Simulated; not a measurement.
# GeF (quartet): PBE, revPBE, r2SCAN, PBE0, B3LYP, wB97M-V over vertical spin and charge gaps, cc-pVDZ

Aim: run GeF (quartet) with these functionals over vertical spin and charge gaps, and hold them against the top wave-function level at the same points.

Method: cc-pVDZ, all electrons in the functionals; program: unnamed code, Gaussian basis.

Plan: PBE, revPBE, r2SCAN, PBE0, B3LYP, wB97M-V, at charge 0, quartet; charge 0, doublet; charge 0, sextet; charge 1, triplet; charge 1, quintet (not every functional at every point).

19 further runs of the same task are left out: 6 for a known fault of the program, 7 that didn't finish, 6 set aside as unsound or not needed.

## 1. The system

The geometry is a PBE0/def2-TZVP stationary point (not a proven minimum). No spin-orbit coupling is included. The filled d shell of Ge may be among the frozen orbitals whatever the setting's name suggests; the logs give the count.

2 atoms, charge 0, spin multiplicity 4.

Atoms are counted from 1 here; the program's logs count them from 0.

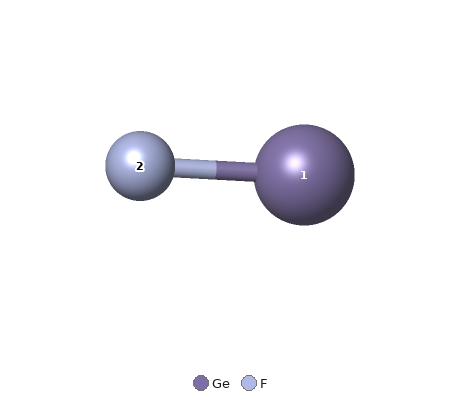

The structure; germanium purple, fluorine light blue; atoms are numbered from 1 in the order of the file.

As a file:

```xyz
2
FGe
Ge    0.0000    0.0000    0.0000
F     0.0000    0.0000    1.7625
```

No dispersion term is added; wB97M-V holds VV10 nonlocal correlation. B3LYP takes the VWN-RPA correlation.

The geometry shown and the zero of energy belong to the point charge 0, quartet. The yardstick, UCCSD(T), and other wave-function levels (R restricted, U unrestricted, valence and pair active spaces) come from earlier runs.

## 2. PBE, charge 0, quartet

File in.yaml:

```yaml
crystal:
  periodic: [false, false, false]
  atoms:
    - {symbol: Ge, position_ang: [0.000000, 0.000000, 0.000000]}
    - {symbol: F, position_ang: [0.000000, 0.000000, 1.762500]}
basis:
  gaussian: {orbitals: cc-pVDZ}
magnetization: {spin_polarized: true, initial_magnetization: 3}
hamiltonian: {xc: {name: PBE}}
output: {orbitals: {seedname: orbitals}}
```

Run with:

```console
$ dft run in.yaml --threads 1 --pin off --events-out ev --progress --plain --max-ram 2393MiB
```

Output, shortened:

```text
Functional definition: PBE
  name "PBE"
  cite "Perdew, Burke & Ernzerhof, Phys. Rev. Lett. 77, 3865 (1996) doi:10.1103/PhysRevLett.77.3865"
  parent pbe
[...]
460 factors; integrals over basis functions are off by at most 9.2e-4 eV
[...]
mean field -59218.63207356 eV, -2176.2445888729 hartree, gradient 2.2e-5 eV, S^2 3.751419; 3 other end points of the search recorded, 0 dependent functions left out
reference -59218.63210120 eV, -2176.2445898885 hartree; 22, 19 occupied and 19, 22 virtual orbitals, 460 factors
Total energy: -59218.63210120 eV, -2176.2445898885 hartree
```

Wall time 1.4 s (1 thread of Arm Neoverse V2, shared host).

From the report: ⟨S²⟩ of the determinant 3.751 (pure quartet: 3.75).

## 3. PBE, charge 0, doublet

in.yaml: that of step 2 with these lines changed.

```diff
@@ -7,3 +7,3 @@
   gaussian: {orbitals: cc-pVDZ}
-magnetization: {spin_polarized: true, initial_magnetization: 3}
+magnetization: {spin_polarized: true, initial_magnetization: 1}
 hamiltonian: {xc: {name: PBE}}
```

Launched as before.

Output, shortened:

```text
Functional definition: PBE
  name "PBE"
  cite "Perdew, Burke & Ernzerhof, Phys. Rev. Lett. 77, 3865 (1996) doi:10.1103/PhysRevLett.77.3865"
  parent pbe
[...]
460 factors; integrals over basis functions are off by at most 9.2e-4 eV
[...]
mean field -59222.79213511 eV, -2176.3974683149 hartree, gradient 7.5e-5 eV, S^2 0.752148; 3 other end points of the search recorded, 0 dependent functions left out
reference -59222.79216032 eV, -2176.3974692416 hartree; 21, 20 occupied and 20, 21 virtual orbitals, 460 factors
Total energy: -59222.79216032 eV, -2176.3974692416 hartree
```

Run time: 1.1 s. Hardware: 1 thread of Arm Neoverse V2, shared host.

From the report: ⟨S²⟩ of the determinant 0.752 (pure doublet: 0.75).

From charge 0, quartet: -95.9 kcal/mol.

## 4. PBE, charge 0, sextet

in.yaml: that of step 3 with these lines changed.

```diff
@@ -7,3 +7,3 @@
   gaussian: {orbitals: cc-pVDZ}
-magnetization: {spin_polarized: true, initial_magnetization: 1}
+magnetization: {spin_polarized: true, initial_magnetization: 5}
 hamiltonian: {xc: {name: PBE}}
```

Same command.

Output, shortened:

```text
Functional definition: PBE
  name "PBE"
  cite "Perdew, Burke & Ernzerhof, Phys. Rev. Lett. 77, 3865 (1996) doi:10.1103/PhysRevLett.77.3865"
  parent pbe
[...]
460 factors; integrals over basis functions are off by at most 9.2e-4 eV
[...]
mean field -59209.27016752 eV, -2175.9005451716 hartree, gradient 1.1e-5 eV, S^2 8.751736; 2 other end points of the search recorded, 0 dependent functions left out
reference -59209.27019572 eV, -2175.9005462081 hartree; 23, 18 occupied and 18, 23 virtual orbitals, 460 factors
Total energy: -59209.27019572 eV, -2175.9005462081 hartree
```

Wall time 1.1 s (1 thread of Arm Neoverse V2, shared host).

From the report: ⟨S²⟩ of the determinant 8.752 (pure sextet: 8.75).

From charge 0, quartet: +215.9 kcal/mol.

## 5. PBE, charge 1, triplet

in.yaml: that of step 4 with these lines changed.

```diff
@@ -7,3 +7,4 @@
   gaussian: {orbitals: cc-pVDZ}
-magnetization: {spin_polarized: true, initial_magnetization: 5}
+total_charge: 1
+magnetization: {spin_polarized: true, initial_magnetization: 2}
 hamiltonian: {xc: {name: PBE}}
```

Same command.

Output, shortened:

```text
Functional definition: PBE
  name "PBE"
  cite "Perdew, Burke & Ernzerhof, Phys. Rev. Lett. 77, 3865 (1996) doi:10.1103/PhysRevLett.77.3865"
  parent pbe
[...]
460 factors; integrals over basis functions are off by at most 9.2e-4 eV
[...]
mean field -59210.50542810 eV, -2175.9459401606 hartree, gradient 6.5e-6 eV, S^2 2.002632; 8 other end points of the search recorded, 0 dependent functions left out
reference -59210.50545473 eV, -2175.9459411394 hartree; 21, 19 occupied and 20, 22 virtual orbitals, 460 factors
Total energy: -59210.50545473 eV, -2175.9459411394 hartree
```

It took 3.3 s on 1 thread of Arm Neoverse V2, shared host.

From the report: ⟨S²⟩ of the determinant 2.003 (pure triplet: 2.00).

From charge 0, quartet: +187.4 kcal/mol.

## 6. PBE, charge 1, quintet

in.yaml: that of step 5 with these lines changed.

```diff
@@ -8,3 +8,3 @@
 total_charge: 1
-magnetization: {spin_polarized: true, initial_magnetization: 2}
+magnetization: {spin_polarized: true, initial_magnetization: 4}
 hamiltonian: {xc: {name: PBE}}
```

Same command.

Output, shortened:

```text
Functional definition: PBE
  name "PBE"
  cite "Perdew, Burke & Ernzerhof, Phys. Rev. Lett. 77, 3865 (1996) doi:10.1103/PhysRevLett.77.3865"
  parent pbe
[...]
460 factors; integrals over basis functions are off by at most 9.2e-4 eV
[...]
mean field -59203.43958235 eV, -2175.6862751187 hartree, gradient 2.1e-5 eV, S^2 6.001760; 3 other end points of the search recorded, 0 dependent functions left out
reference -59203.43961064 eV, -2175.6862761583 hartree; 22, 18 occupied and 19, 23 virtual orbitals, 460 factors
Total energy: -59203.43961064 eV, -2175.6862761583 hartree
```

It took 1.4 s on 1 thread of Arm Neoverse V2, shared host.

From the report: ⟨S²⟩ of the determinant 6.002 (pure quintet: 6.00).

From charge 0, quartet: +350.3 kcal/mol.

## 7. revPBE, charge 0, quartet

File in.yaml:

```yaml
crystal:
  periodic: [false, false, false]
  atoms:
    - {symbol: Ge, position_ang: [0.000000, 0.000000, 0.000000]}
    - {symbol: F, position_ang: [0.000000, 0.000000, 1.762500]}
basis:
  gaussian: {orbitals: cc-pVDZ}
magnetization: {spin_polarized: true, initial_magnetization: 3}
hamiltonian: {xc: {name: revPBE}}
```

Same command.

Output, shortened:

```text
Functional definition: revPBE
  name "revPBE"
  cite "Zhang & Yang, Phys. Rev. Lett. 80, 890 (1998) doi:10.1103/PhysRevLett.80.890"
  cite "Perdew, Burke & Ernzerhof, Phys. Rev. Lett. 77, 3865 (1996) doi:10.1103/PhysRevLett.77.3865"
[...]
460 factors; integrals over basis functions are off by at most 9.2e-4 eV
[...]
mean field -59224.60530180 eV, -2176.4641009617 hartree, gradient 5.8e-5 eV, S^2 3.751634; 3 other end points of the search recorded, 0 dependent functions left out
reference -59224.60533618 eV, -2176.4641022254 hartree; 22, 19 occupied and 19, 22 virtual orbitals, 460 factors
Total energy: -59224.60533618 eV, -2176.4641022254 hartree
```

Run time: 1.4 s. Hardware: 1 thread of Arm Neoverse V2, shared host.

From the report: ⟨S²⟩ of the determinant 3.752 (pure quartet: 3.75).

## 8. revPBE, charge 0, sextet

in.yaml: that of step 7 with these lines changed.

```diff
@@ -7,3 +7,3 @@
   gaussian: {orbitals: cc-pVDZ}
-magnetization: {spin_polarized: true, initial_magnetization: 3}
+magnetization: {spin_polarized: true, initial_magnetization: 5}
 hamiltonian: {xc: {name: revPBE}}
```

Launched as before.

Output, shortened:

```text
Functional definition: revPBE
  name "revPBE"
  cite "Zhang & Yang, Phys. Rev. Lett. 80, 890 (1998) doi:10.1103/PhysRevLett.80.890"
  cite "Perdew, Burke & Ernzerhof, Phys. Rev. Lett. 77, 3865 (1996) doi:10.1103/PhysRevLett.77.3865"
[...]
460 factors; integrals over basis functions are off by at most 9.2e-4 eV
[...]
mean field -59215.32929385 eV, -2176.1232139572 hartree, gradient 1.2e-5 eV, S^2 8.751919; 2 other end points of the search recorded, 0 dependent functions left out
reference -59215.32932894 eV, -2176.1232152468 hartree; 23, 18 occupied and 18, 23 virtual orbitals, 460 factors
Total energy: -59215.32932894 eV, -2176.1232152468 hartree
```

Run time: 1.1 s. Hardware: 1 thread of Arm Neoverse V2, shared host.

From the report: ⟨S²⟩ of the determinant 8.752 (pure sextet: 8.75).

From charge 0, quartet: +213.9 kcal/mol.

## 9. revPBE, charge 1, quintet

in.yaml: that of step 8 with these lines changed.

```diff
@@ -7,3 +7,4 @@
   gaussian: {orbitals: cc-pVDZ}
-magnetization: {spin_polarized: true, initial_magnetization: 5}
+total_charge: 1
+magnetization: {spin_polarized: true, initial_magnetization: 4}
 hamiltonian: {xc: {name: revPBE}}
```

Same command.

Output, shortened:

```text
Functional definition: revPBE
  name "revPBE"
  cite "Zhang & Yang, Phys. Rev. Lett. 80, 890 (1998) doi:10.1103/PhysRevLett.80.890"
  cite "Perdew, Burke & Ernzerhof, Phys. Rev. Lett. 77, 3865 (1996) doi:10.1103/PhysRevLett.77.3865"
[...]
460 factors; integrals over basis functions are off by at most 9.2e-4 eV
[...]
mean field -59209.55933789 eV, -2175.9111719867 hartree, gradient 2.3e-5 eV, S^2 6.001961; 3 other end points of the search recorded, 0 dependent functions left out
reference -59209.55937301 eV, -2175.9111732774 hartree; 22, 18 occupied and 19, 23 virtual orbitals, 460 factors
Total energy: -59209.55937301 eV, -2175.9111732774 hartree
```

Run time: 1 s. Hardware: 1 thread of Arm Neoverse V2, shared host.

From the report: ⟨S²⟩ of the determinant 6.002 (pure quintet: 6.00).

From charge 0, quartet: +347.0 kcal/mol.

## 10. r2SCAN, charge 0, quartet

File in.yaml:

```yaml
crystal:
  periodic: [false, false, false]
  atoms:
    - {symbol: Ge, position_ang: [0.000000, 0.000000, 0.000000]}
    - {symbol: F, position_ang: [0.000000, 0.000000, 1.762500]}
basis:
  gaussian: {orbitals: cc-pVDZ}
magnetization: {spin_polarized: true, initial_magnetization: 3}
hamiltonian: {xc: {name: r2SCAN}}
output: {forces: true}
```

The command is unchanged.

Output, shortened:

```text
Functional definition: r2SCAN
  name "r2SCAN"
  cite "Furness, Kaplan, Ning, Perdew & Sun, J. Phys. Chem. Lett. 11, 8208 (2020) doi:10.1021/acs.jpclett.0c02405"
  cite "Furness, Kaplan, Ning, Perdew & Sun, J. Phys. Chem. Lett. 11, 9248 (2020) doi:10.1021/acs.jpclett.0c03077"
  parent r2scan
[...]
460 factors; integrals over basis functions are off by at most 9.2e-4 eV
[...]
mean field -59228.49978796 eV, -2176.6072206883 hartree, gradient 9.1e-6 eV, S^2 3.753336; 0 other end points of the search recorded, 0 dependent functions left out
[...]
reference -59228.49979686 eV, -2176.6072210155 hartree; 22, 19 occupied and 19, 22 virtual orbitals, 460 factors
Total energy: -59228.49979686 eV, -2176.6072210155 hartree
Atom 0 at     0.000000     0.000000     0.000000 Å, force     0.000000    -0.000000    -0.695332 eV/Å
Atom 1 at     0.000000     0.000000     1.762500 Å, force     0.000000     0.000000     0.695332 eV/Å
Dipole moment:     0.000000     0.000000    -0.358932 e Å
```

Run time: 2.2 s. Hardware: 1 thread of Arm Neoverse V2, shared host.

From the report: ⟨S²⟩ of the determinant 3.753 (pure quartet: 3.75).

## 11. r2SCAN, charge 0, doublet

in.yaml: that of step 10 with these lines changed.

```diff
@@ -7,3 +7,3 @@
   gaussian: {orbitals: cc-pVDZ}
-magnetization: {spin_polarized: true, initial_magnetization: 3}
+magnetization: {spin_polarized: true, initial_magnetization: 1}
 hamiltonian: {xc: {name: r2SCAN}}
```

The command is unchanged.

Output, shortened:

```text
Functional definition: r2SCAN
  name "r2SCAN"
  cite "Furness, Kaplan, Ning, Perdew & Sun, J. Phys. Chem. Lett. 11, 8208 (2020) doi:10.1021/acs.jpclett.0c02405"
  cite "Furness, Kaplan, Ning, Perdew & Sun, J. Phys. Chem. Lett. 11, 9248 (2020) doi:10.1021/acs.jpclett.0c03077"
  parent r2scan
[...]
460 factors; integrals over basis functions are off by at most 9.2e-4 eV
[...]
mean field -59232.35699118 eV, -2176.7489702923 hartree, gradient 1.5e-5 eV, S^2 0.755068; 3 other end points of the search recorded, 0 dependent functions left out
[...]
reference -59232.35699965 eV, -2176.7489706034 hartree; 21, 20 occupied and 20, 21 virtual orbitals, 460 factors
Total energy: -59232.35699965 eV, -2176.7489706034 hartree
Atom 0 at     0.000000     0.000000     0.000000 Å, force    -0.000000    -0.000000    -0.310104 eV/Å
Atom 1 at     0.000000     0.000000     1.762500 Å, force     0.000000     0.000000     0.310104 eV/Å
Dipole moment:     0.000000     0.000000    -0.350943 e Å
```

Wall time 3.1 s (1 thread of Arm Neoverse V2, shared host).

From the report: ⟨S²⟩ of the determinant 0.755 (pure doublet: 0.75).

From charge 0, quartet: -88.9 kcal/mol.

## 12. r2SCAN, charge 0, sextet

in.yaml: that of step 11 with these lines changed.

```diff
@@ -7,3 +7,3 @@
   gaussian: {orbitals: cc-pVDZ}
-magnetization: {spin_polarized: true, initial_magnetization: 1}
+magnetization: {spin_polarized: true, initial_magnetization: 5}
 hamiltonian: {xc: {name: r2SCAN}}
```

Launched as before.

Output, shortened:

```text
Functional definition: r2SCAN
  name "r2SCAN"
  cite "Furness, Kaplan, Ning, Perdew & Sun, J. Phys. Chem. Lett. 11, 8208 (2020) doi:10.1021/acs.jpclett.0c02405"
  cite "Furness, Kaplan, Ning, Perdew & Sun, J. Phys. Chem. Lett. 11, 9248 (2020) doi:10.1021/acs.jpclett.0c03077"
  parent r2scan
[...]
460 factors; integrals over basis functions are off by at most 9.2e-4 eV
[...]
mean field -59219.51912394 eV, -2176.2771873730 hartree, gradient 1.7e-5 eV, S^2 8.754057; 0 other end points of the search recorded, 0 dependent functions left out
[...]
reference -59219.51913302 eV, -2176.2771877066 hartree; 23, 18 occupied and 18, 23 virtual orbitals, 460 factors
Total energy: -59219.51913302 eV, -2176.2771877066 hartree
Atom 0 at     0.000000     0.000000     0.000000 Å, force    -0.000000    -0.000000   -10.536224 eV/Å
Atom 1 at     0.000000     0.000000     1.762500 Å, force    -0.000000     0.000000    10.536224 eV/Å
Dipole moment:     0.000000     0.000000     0.511801 e Å
```

It took 2.4 s on 1 thread of Arm Neoverse V2, shared host.

From the report: ⟨S²⟩ of the determinant 8.754 (pure sextet: 8.75).

From charge 0, quartet: +207.1 kcal/mol.

## 13. r2SCAN, charge 1, triplet

in.yaml: that of step 12 with these lines changed.

```diff
@@ -7,3 +7,4 @@
   gaussian: {orbitals: cc-pVDZ}
-magnetization: {spin_polarized: true, initial_magnetization: 5}
+total_charge: 1
+magnetization: {spin_polarized: true, initial_magnetization: 2}
 hamiltonian: {xc: {name: r2SCAN}}
```

The command is unchanged.

Output, shortened:

```text
Functional definition: r2SCAN
  name "r2SCAN"
  cite "Furness, Kaplan, Ning, Perdew & Sun, J. Phys. Chem. Lett. 11, 8208 (2020) doi:10.1021/acs.jpclett.0c02405"
  cite "Furness, Kaplan, Ning, Perdew & Sun, J. Phys. Chem. Lett. 11, 9248 (2020) doi:10.1021/acs.jpclett.0c03077"
  parent r2scan
[...]
460 factors; integrals over basis functions are off by at most 9.2e-4 eV
[...]
mean field -59220.05175945 eV, -2176.2967613671 hartree, gradient 4.9e-6 eV, S^2 2.006126; 9 other end points of the search recorded, 0 dependent functions left out
[...]
reference -59220.05176883 eV, -2176.2967617118 hartree; 21, 19 occupied and 20, 22 virtual orbitals, 460 factors
Total energy: -59220.05176883 eV, -2176.2967617118 hartree
Atom 0 at     0.000000     0.000000     0.000000 Å, force    -0.000000    -0.000000     0.260268 eV/Å
Atom 1 at     0.000000     0.000000     1.762500 Å, force     0.000000     0.000000    -0.260268 eV/Å
Dipole moment:     0.000000     0.000000    -0.584052 e Å
```

Run time: 8.5 s. Hardware: 1 thread of Arm Neoverse V2, shared host.

From the report: ⟨S²⟩ of the determinant 2.006 (pure triplet: 2.00).

From charge 0, quartet: +194.8 kcal/mol.

(Part 1 of 3 ends here.)
